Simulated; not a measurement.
# Ionisation potential and electron affinity of Bi2Te2Se (layers cut from the bulk crystal)

Wanted: ionisation potential and electron affinity of Bi2Te2Se (layers cut from the bulk crystal) from density functionals and G0W0.

Main program and level: unnamed code; density functionals and G0W0, plane waves, PAW, Coulomb interaction cut off across the vacuum.

### Step 1. The structure

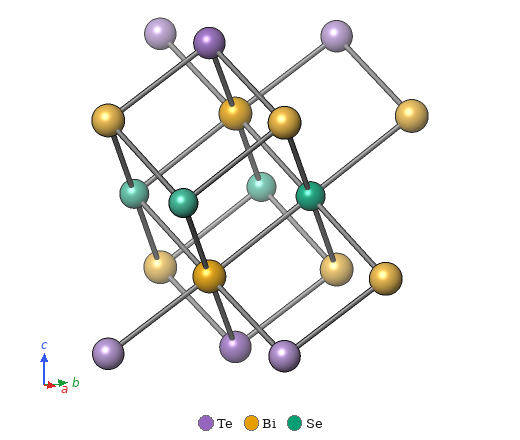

Start, viewed from the side, with the c axis up; tellurium purple, bismuth orange, selenium teal. Some periodic images of atoms are drawn too.

The cell holds 5 atoms: 2 Te, 2 Bi and 1 Se. Cell: a = 4.271 Å, b = 4.271 Å, c = 37.700 Å, α = 90.0°, β = 90.0°, γ = 120.0°. It derives from Bi2Te2Se. Vacuum lies along c.

The structure was relaxed with PBE-D3(BJ). The runs that relaxed it are not among those shown. Spin-orbit coupling is left out unless a step names it. The Coulomb interaction is cut off across the vacuum.

### Step 2. PBE, 6×6×1 mesh

The cheap functional maps the bands first; the places of the edges decide which points the dearer methods must see.

This step: DFT, PBE, plane waves, PAW; PAW set soft_1.

Input file input.yaml:

```yaml
crystal:
  lattice:
    - [4.2708681807, 0.0, 0.0]
    - [-2.1354340904, 3.6986803407, 0.0]
    - [0.0, 0.0, 37.7]
  atoms:
    - { symbol: Te, position: [0.2195947973, 0.4391895927, 0.4036221036] }
    - { symbol: Bi, position: [0.5529281307, 0.1058562593, 0.4509186081] }
    - { symbol: Se, position: [0.886261464, 0.772522926, 0.5] }
    - { symbol: Bi, position: [0.2195947973, 0.4391895927, 0.5490813919] }
    - { symbol: Te, position: [0.5529281307, 0.1058562593, 0.5963778964] }
  periodic: [true, true, false]
kpoints:
  mp_grid: { grid: [6, 6, 1] }
  band_path:
    path:
      - [0, 0, 0]
      - [0.5, 0, 0]
      - [0.3333333333333, 0.3333333333333, 0]
      - [0, 0, 0]
    npoints: 10
hamiltonian:
  xc: pbe
  pseudopotentials: { kind: paw, paw: { folder: soft_1 } }
scf:
  occupations: { method: fermi_dirac, width: 0.02 }
  n_extra_bands: 5
output:
  eigenvalues: true
  write_density: true
  write_potential: true
  elf: true
  volumetric_format: npy
```

Started as:

```bash
dft run input.yaml --threads 4 --pin off --max-ram 17510MiB --backend cpu --events-out ev --progress --plain --runs-dir out
```

Numbers of over 12 decimals in the logs are rounded to 6 here.

What it wrote:

```text
scf.n_extra_bands = 5 over 39 filled bands (N_el = 78.0): the run solves 44 bands
Engine: dft, x86_64-unknown-linux-gnu
Pseudopotentials: kind: paw
Pseudopotential: Te, paw, valence charge 16, recommended cutoff 420 eV (normal), soft_1/Te.paw
Pseudopotential: Bi, paw, valence charge 15, recommended cutoff 420 eV (normal), soft_1/Bi.paw
Pseudopotential: Se, paw, valence charge 16, recommended cutoff 420 eV (normal), soft_1/Se.paw
Functional definition: PBE
  parameter kappa = 0.804
  parameter beta = 0.066725
  exchange = pbe_x(kappa = kappa, mu = beta*pi^2/3)
  correlation = pbe_c(beta = beta)
Crystal: 5 atoms, lattice volume = 595.531 Å³
Basis set: ecut = 420 eV, 11639 PW (Γ)
Bands: 44, of which v1, the nominal top of the filled ones, is band 39 counted from 1 (38 counted from 0)
Symmetry: 12 space group operations
Space group: P-3m1 (ITA 164), of the structure as read, at distance tolerance 8.4e-5 Å
k-points: 7 of 36
Non-local potential: Te, projectors of the file, l = 0: 2, l = 1: 2, l = 2: 2, l = 3: 1
Non-local potential: Bi, projectors of the file, l = 0: 2, l = 1: 2, l = 2: 2, l = 3: 1
Non-local potential: Se, projectors of the file, l = 0: 2, l = 1: 2, l = 2: 3, l = 3: 1
PAW form: soft (Blöchl's): semilocal exchange-correlation on the pseudo side does not see the compensation charge
PAW one-centre angular grid: Te, 590 points (default); XC on 64 Gauss nodes
PAW one-centre angular grid: Bi, 590 points (default); XC on 64 Gauss nodes
PAW one-centre angular grid: Se, 590 points (default); XC on 64 Gauss nodes
Initial density: superposition of atomic densities (neutral atoms: chi_scale 0, normalization atom)
Initial wavefunctions: pseudopotential atomic-orbital guess
Functional: x = pbe(κ = 0.804, μ = 0.219515), c = pbe(β = 0.066725)
iter 1 solved again at ethr=2.54e-3 eV; its pass at ethr=3.10e-3 eV (dr2=1.98e0 eV) is discarded
SCF iter   1: F=—  HF=-44229.615862 eV  |F-HF|=—  |Δ(HF+E_count)|=         —  Δρ=1.22e-2  dr2=1.99e0  ethr=2.54e-3  ⟨swp⟩=1.0  Hψ=2130  notcnv=0
preconditioner: auto → Resta (q_TF=auto, 1.944 Å⁻¹)  ε∞=2.0  [insulator: Δε(μ)=1.370 eV  Ē_g=7.957 eV  σ=0.020 eV  W_gap=1.00  n_scr=88 (ndim 8)  ℏωp=8.1 eV  f_vac=0.704  D(μ)=0.00/eV (n_scr^D=0)  ε∞_Penn≈2.0  vacuum switching on, ρ_ref=4.6e-3 e/Å³]
SCF iter   2: F=—  HF=-44229.188842 eV  |F-HF|=—  |Δ(HF+E_count)|=   4.27e-1  Δρ=4.75e-3  dr2=5.32e-1  ethr=2.54e-3  ⟨swp⟩=4.0  Hψ=564  notcnv=0
SCF iter   3: F=—  HF=-44229.204319 eV  |F-HF|=—  |Δ(HF+E_count)|=   1.55e-2  Δρ=4.17e-3  dr2=7.00e-1  ethr=6.82e-4  ⟨swp⟩=4.0  Hψ=546  notcnv=0  defer=6
SCF iter   4: F=—  HF=-44229.138175 eV  |F-HF|=—  |Δ(HF+E_count)|=   6.61e-2  Δρ=1.97e-3  dr2=2.84e-2  ethr=6.82e-4  ⟨swp⟩=3.4  Hψ=459  notcnv=0  defer=6
SCF iter   5: F=—  HF=-44229.138863 eV  |F-HF|=—  |Δ(HF+E_count)|=   6.88e-4  Δρ=4.60e-4  dr2=9.67e-4  ethr=3.65e-5  ⟨swp⟩=3.3  Hψ=539  notcnv=0  defer=6
SCF iter   6: F=—  HF=-44229.139225 eV  |F-HF|=—  |Δ(HF+E_count)|=   3.63e-4  Δρ=1.06e-4  dr2=5.41e-5  ethr=1.24e-6  ⟨swp⟩=3.6  Hψ=654  notcnv=0  defer=6
SCF iter   7: F=—  HF=-44229.139114 eV  |F-HF|=—  |Δ(HF+E_count)|=   1.12e-4  Δρ=2.64e-5  dr2=4.21e-6  ethr=6.94e-8  ⟨swp⟩=3.1  Hψ=637  notcnv=0  defer=6
SCF iter   8: F=—  HF=-44229.139118 eV  |F-HF|=—  |Δ(HF+E_count)|=   4.54e-6  Δρ=5.69e-6  dr2=3.63e-7  ethr=5.40e-9  ⟨swp⟩=2.6  Hψ=466  notcnv=0  defer=6
SCF iter   9: F=-44229.139119 eV  HF=-44229.139119 eV  |F-HF|=1.99e-8  |Δ(HF+E_count)|=   3.19e-7  Δρ=1.76e-6  dr2=1.57e-8  ethr=1.28e-10  ⟨swp⟩=12.6  Hψ=1053  notcnv=0
SCF 1 converged in 9 iterations: F = -44229.139119 eV  dr2 = 1.57e-8
[...]
NSCF: frozen V_eff on 31 k-points
WARN: The output density's exchange-correlation potential varies sharply where the density is thin. Do not read a vacuum level from v_tot or v_xc, or from such a field of the output density. On a cell that repeats whose density bears no net charge and no dipole along the vacuum's axis use v_es (v_loc + v_h of the components); under efield.dipole_correction with no amplitude use v_es + v_field, which holds any externa [...]
SCF converged after 9 iterations
Free energy (F): -44229.139119 eV
Harris-Foulkes:  -44229.139119 eV  (|F-HF|=1.99e-8)
Internal energy: -44229.139119 eV  (E = F + TS)
E sigma→0 (E₀):  -44229.139119 eV
Fermi energy:    -4.981708 eV
--- Per-component energies (eV) ---
  E_band       = -2199.138587
  E_kinetic    = 958.540488
  E_local      = -231076.784401  (includes V_loc(G=0)·N_el)
  E_nonlocal   = 594.693406
  E_hartree    = 114722.488861
  E_xc         = -634.123429
  E_vxc        = -556.934485  (∫ρ·V_xc dr)
  E_paw        = -32795.313475  (= ΣΔE_a)
  E_vpaw       = -1563.636202  (= ΣTr[D̂ρ^β])
  E_aug_tail   = 0.000234  (compensation charges beyond the density's cutoff)
  E_ewald      = 104001.359198
  E_smearing   = -0.000000  (= −TS)
  E_closure    = -0.000000  (closes the sum)
  Σ components = -44229.139119   (vs F -44229.139119, Δ=0.00e0)
--- Band table (eV; the first three rows and the last of 7) ---
  k-point 0: bands = [... 35 lower, -6.0002, -5.7777, -5.7054, -5.7054, -4.4444, -3.5959, -3.5959, -2.8684, ... 1 higher]
  k-point 1: bands = [... 35 lower, -6.3461, -5.7884, -5.7660, -5.5552, -3.8540, -3.2190, -3.0781, -2.5325, ... 1 higher]
  k-point 2: bands = [... 35 lower, -6.9197, -6.4444, -5.9502, -5.7795, -3.8012, -2.9133, -2.7309, -2.0770, ... 1 higher]
  k-point 6: bands = [... 35 lower, -7.6010, -6.6950, -5.8539, -5.8539, -3.5076, -2.4497, -2.4497, -1.6098, ... 1 higher]
```

Elapsed: 5.7 s, on 4 threads of Intel Xeon 6975P-C (Granite Rapids), shared host; peak memory 1.1 GiB; 21 s of CPU time.

Numbers from this step:

* filled bands: 39
* gap: 0.9327 eV
* valence top at: k = (0.067, 0.067, 0.000)
* conduction bottom at: Γ
* least direct gap: 1.250 eV
* cell height: 37.7 Å
* thickness between outer atoms: 7.267 Å
* ionisation potential (top face): 5.377 eV
* electron affinity (top face): 4.444 eV

The gap is indirect, with the least direct gap 0.32 eV higher.

Planar mean of the electrostatic potential energy against height above the sheet's middle:

| height above the sheet's middle (Å) | planar mean of the electrostatic potential energy (eV) |
| --- | --- |
| -8 | -2.2e-4 |
| -6 | -0.0622 |
| -4 | -8.11 |
| -2 | -13.5 |
| 0 | -5.33 |
| 2 | -13.5 |
| 4 | -8.11 |
| 6 | -0.0622 |
| 8 | -2.2e-4 |

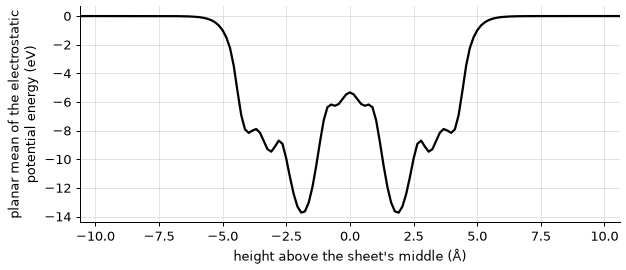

Planar mean of the electrostatic potential energy, plotted against height above the sheet's middle.

### Step 3. HSE06, 3×3×1 mesh

The screened hybrid is the usual rung above semilocal functionals: a quarter of exact exchange, cut off beyond a few ångström.

This step: DFT, HSE06, plane waves, PAW; PAW set soft_1.

Input file input.yaml:

```yaml
crystal:
  lattice:
    - [4.2708681807, 0.0, 0.0]
    - [-2.1354340904, 3.6986803407, 0.0]
    - [0.0, 0.0, 37.7]
  atoms:
    - { symbol: Te, position: [0.2195947973, 0.4391895927, 0.4036221036] }
    - { symbol: Bi, position: [0.5529281307, 0.1058562593, 0.4509186081] }
    - { symbol: Se, position: [0.886261464, 0.772522926, 0.5] }
    - { symbol: Bi, position: [0.2195947973, 0.4391895927, 0.5490813919] }
    - { symbol: Te, position: [0.5529281307, 0.1058562593, 0.5963778964] }
  periodic: [true, true, false]
kpoints:
  mp_grid: { grid: [3, 3, 1] }
  band_path:
    path:
      - [0.0, 0.0, 0.0]
      - [0.5, 0.0, 0.0]
      - [0.3333333333, 0.3333333333, 0.0]
      - [0.0666666667, 0.0666666667, 0.0]
      - [0.05, 0.0, 0.0]
    npoints: 1
hamiltonian:
  xc: hse06
  pseudopotentials: { kind: paw, paw: { folder: soft_1 } }
scf:
  occupations: { method: fixed }
  n_extra_bands: 5
  convergence: { dr2_threshold: 1.0e-10 }
output:
  eigenvalues: true
```

What it wrote:

```text
[...]
davidson cushion auto → on  (no smearing: the cushion is to keep the highest requested band from converging to the state above it; pin scf.eigensolver.cushion to override)
Crystal: 5 atoms, lattice volume = 595.531 Å³
Basis set: ecut = 420 eV, 11639 PW (Γ)
Bands: 44, of which v1, the nominal top of the filled ones, is band 39 counted from 1 (38 counted from 0)
Symmetry: 12 space group operations
[...]
k-points: 3 of 9
[...]
SCF iter   8: F=-44229.041504 eV  HF=-44229.041568 eV  |F-HF|=6.39e-5  |Δ(HF+E_count)|=   4.82e-5  Δρ=6.10e-5  dr2=6.97e-5  ethr=4.37e-7  ⟨swp⟩=2.0  Hψ=291  notcnv=0
SCF 1 stopped early in 8 iterations: F = -44229.041504 eV  dr2 = 6.97e-5
[...]
SCF 3 converged in 9 iterations: F = -44246.471258 eV  dr2 = 1.62e-11
hybrid outer 2: dexx = +1.033e-6 eV, tail = 3.31e-8 eV, Δε = 2.91e-3 eV (about 8.73e-5 eV left of the loop's levels)
NSCF: frozen V_eff on 5 k-points
hybrid SCF converged: 2 outer / 16 inner (+8 warm-up), last move |dexx| = 1.03e-6 eV, tail = 3.31e-8 eV
Stability not checked: this state was not tested for a lower state beside it, because the functional holds exact exchange (a hybrid, or Hartree-Fock), whose exchange loop this test does not read (fock_operator; see scf.lower_state_search)
Free energy (F): -44246.471258 eV
Frozen-core exchange: fock
[...]
Internal energy: -44246.471258 eV  (E = F + TS)
E sigma→0 (E₀):  -44246.471258 eV
Fermi energy:    -6.123996 eV
[...]
--- Band table (eV) ---
  k-point 0: bands = [... 35 lower, -6.4990, -6.2021, -6.2021, -6.1240, -4.3333, -3.5311, -3.5311, -2.6678, ... 1 higher]
  k-point 1: bands = [... 35 lower, -7.5008, -6.9973, -6.4840, -6.1732, -3.6895, -2.7880, -2.5732, -1.8342, ... 1 higher]
  k-point 2: bands = [... 35 lower, -8.2221, -7.2686, -6.3115, -6.3115, -3.3866, -2.2519, -2.2519, -1.3662, ... 1 higher]
  the weakly bound empty levels are not read free of the cell's end (exact_exchange)
```

It took 80 s on 4 threads; peak memory 5.1 GiB; 4.8 min of CPU time.

Numbers from this step:

* gap: 1.425 eV
* valence top at: k = (0.067, 0.067, 0.000)
* conduction bottom at: Γ
* least direct gap: 1.721 eV
* cell height: 37.7 Å
* thickness between outer atoms: 7.267 Å
* ionisation potential (top face): 5.758 eV
* electron affinity (top face): 4.333 eV
* exact-exchange fraction: 0.25

The gap stands +0.49 eV against PBE.

### Step 4. PBE0, 3×3×1 mesh

PBE0 differs from HSE06 by long-range exchange, so the pair shows what that tail is worth.

This step: DFT, PBE0, plane waves, PAW; PAW set soft_1.

input.yaml: that of step 3 with these lines changed.

```diff
@@ -23,3 +23,3 @@
 hamiltonian:
-  xc: hse06
+  xc: pbe0
   pseudopotentials: { kind: paw, paw: { folder: soft_1 } }
@@ -28,3 +28,2 @@
   n_extra_bands: 5
-  convergence: { dr2_threshold: 1.0e-10 }
 output:
```

What it wrote:

```text
[...]
Crystal: 5 atoms, lattice volume = 595.531 Å³
Basis set: ecut = 420 eV, 11639 PW (Γ)
Bands: 44, of which v1, the nominal top of the filled ones, is band 39 counted from 1 (38 counted from 0)
Symmetry: 12 space group operations
[...]
k-points: 3 of 9
[...]
SCF iter   8: F=-44229.041289 eV  HF=-44229.041352 eV  |F-HF|=6.31e-5  |Δ(HF+E_count)|=   4.77e-5  Δρ=6.07e-5  dr2=6.89e-5  ethr=4.35e-7  ⟨swp⟩=2.0  Hψ=291  notcnv=0
[...]
Internal energy: -44238.484992 eV  (E = F + TS)
E sigma→0 (E₀):  -44238.484992 eV
Fermi energy:    -6.445132 eV
[...]
--- Band table (eV) ---
  k-point 0: bands = [... 35 lower, -6.8570, -6.5455, -6.5455, -6.4451, -4.0317, -3.2178, -3.2178, -2.3276, ... 1 higher]
  k-point 1: bands = [... 35 lower, -7.8736, -7.3406, -6.8239, -6.5007, -3.3799, -2.4651, -2.2489, -1.4850, ... 1 higher]
  k-point 2: bands = [... 35 lower, -8.6035, -7.6058, -6.6380, -6.6380, -3.0713, -1.9254, -1.9254, -1.0103, ... 1 higher]
  the weakly bound empty levels are not read free of the cell's end (exact_exchange)
[key lines of the parts left out:]
Free energy (F): -44238.484992 eV
```

The job ended after 77 s (4 threads; peak memory 5.1 GiB; 4.6 min of CPU time).

Numbers from this step:

- gap: 1.961 eV
- valence top at: k = (0.067, 0.067, 0.000)
- conduction bottom at: Γ
- least direct gap: 2.292 eV
- ionisation potential (top face): 5.993 eV
- electron affinity (top face): 4.032 eV

The gap stands +1.03 eV against PBE.

### Step 5. G0W0@PBE, 155 bands, 6×6×1 mesh

Now the one-shot GW correction: screening in the RPA, then the self-energy of the levels asked for. This step takes PAW set soft_1 files.

This step: G0W0 on PBE, plane waves, PAW; PAW set soft_1.

input.yaml: that of step 4 with these lines changed.

```diff
@@ -13,13 +13,5 @@
 kpoints:
-  mp_grid: { grid: [3, 3, 1] }
-  band_path:
-    path:
-      - [0.0, 0.0, 0.0]
-      - [0.5, 0.0, 0.0]
-      - [0.3333333333, 0.3333333333, 0.0]
-      - [0.0666666667, 0.0666666667, 0.0]
-      - [0.05, 0.0, 0.0]
-    npoints: 1
+  mp_grid: { grid: [6, 6, 1] }
 hamiltonian:
-  xc: pbe0
+  xc: pbe
   pseudopotentials: { kind: paw, paw: { folder: soft_1 } }
@@ -27,4 +19,7 @@
   occupations: { method: fixed }
-  n_extra_bands: 5
-output:
-  eigenvalues: true
+gw:
+  n_empty_bands: 116
+  ecut_chi: 19.5
+  qp_bands: [v2, c2]
+  qp_kpoints: band_edges
+  screening: { model: contour_deformation }
```

What it wrote:

```text
[...]
Crystal: 5 atoms, lattice volume = 595.531 Å³
Basis set: ecut = 420 eV, 11639 PW (Γ)
Bands: 47, of which v1, the nominal top of the filled ones, is band 39 counted from 1 (38 counted from 0)
Symmetry: 12 space group operations
[...]
k-points: 7 of 36
[...]
1    41     -3.2191   -10.3989    -2.4136   -13.6101  0.7396    -2.3920    -2.4215  root
[...]
6    38     -5.8539   -15.5758     1.8415   -13.9827  0.7221    -5.6075    -5.6055  root
     6    39     -5.8539   -15.5758     1.8415   -13.9827  0.7221    -5.6075    -5.6055  root
     6    40     -3.5077    -9.1974    -2.5488   -12.4044  0.7429    -2.8318    -2.8494  root
     6    41     -2.4498    -9.8229    -2.8582   -13.4941  0.7273    -1.5985    -1.6368  root
[key lines of the parts left out:]
SCF converged after 9 iterations
Free energy (F): -44229.139119 eV
Fermi energy:    -5.555209 eV
```

It took 42 s on 4 threads; peak memory 1.5 GiB.

Numbers from this step:

- bands summed: 155
- plane waves in the screening matrix: 129
- G0W0 gap on the mesh: 1.454 eV
- k of the valence top: 0, 0.1667, 0
- k of the conduction bottom: 0, 0, 0
- starting gap on the mesh: 1.111 eV
- least direct G0W0 gap on the computed points: 1.653 eV

The gap on the mesh goes from 1.11 eV to 1.45 eV, a correction of +0.34 eV. Between the two edge states, bare exchange in place of the xc potential would open the gap by 4.40 eV, and correlation takes back 4.05 eV. The start differs from the 0.93 eV found before because this mesh misses an edge.

### Step 6. G0W0@PBE, 368 bands, 6×6×1 mesh

Bands and screening cutoff are moved together, since each hides the error of the other.

input.yaml: that of step 5 with these lines changed.

```diff
@@ -20,4 +20,4 @@
 gw:
-  n_empty_bands: 116
-  ecut_chi: 19.5
+  n_empty_bands: 329
+  ecut_chi: 39.0
   qp_bands: [v2, c2]
```

What it wrote:

```text
[...]
Crystal: 5 atoms, lattice volume = 595.531 Å³
Basis set: ecut = 420 eV, 11639 PW (Γ)
Bands: 47, of which v1, the nominal top of the filled ones, is band 39 counted from 1 (38 counted from 0)
Symmetry: 12 space group operations
[...]
k-points: 7 of 36
[...]
1    41     -3.2191   -10.3989    -2.7009   -13.6101  0.7313    -2.6990    -2.7088  root
[...]
6    38     -5.8539   -15.5758     1.5764   -13.9827  0.7142    -5.8707    -5.8707  root
     6    39     -5.8539   -15.5758     1.5764   -13.9827  0.7142    -5.8707    -5.8707  root
     6    40     -3.5077    -9.1974    -2.7978   -12.4044  0.7359    -3.0926    -3.0985  root
     6    41     -2.4498    -9.8229    -3.1438   -13.4941  0.7193    -1.9092    -1.9224  root
[key lines of the parts left out:]
SCF converged after 9 iterations
Free energy (F): -44229.139119 eV
Fermi energy:    -5.555209 eV
```

The job ended after 93 s (4 threads; peak memory 3.2 GiB; 5.9 min of CPU time).

Numbers from this step:

| Property | Result |
| --- | --- |
| bands summed | 368 |
| plane waves in the screening matrix | 327 |
| G0W0 gap on the mesh | 1.490 eV |
| k of the valence top | 0, 0.1667, 0 |
| k of the conduction bottom | 0, 0, 0 |
| starting gap on the mesh | 1.111 eV |
| least direct G0W0 gap on the computed points | 1.686 eV |

Against the run with 6×6×1 mesh, 116 empty bands, screening to 19.5 eV, PAW set soft_1 files, the gap moves by +0.04 eV.

[end of part 1 of 2]

[Paths, hosts, dates, memory and timing lines, banners, echoed tables and standing remarks are left out of the program output.]

[Logs are printed without paths, hosts, clocks, repeated set-up lines and the standing remarks that a program may print on its own settings, such as how far it seeks lower states.]

[Runs of the session that timed out or met a known fault of the program may be left out.]

[Cells called generated may have been cut or substituted from an entry of the Crystallography Open Database or the Materials Project.]

[Hosts, paths, dates, database ids (printed as entryN), source tags and the programs' standing remarks are cut or masked in the printed files.]
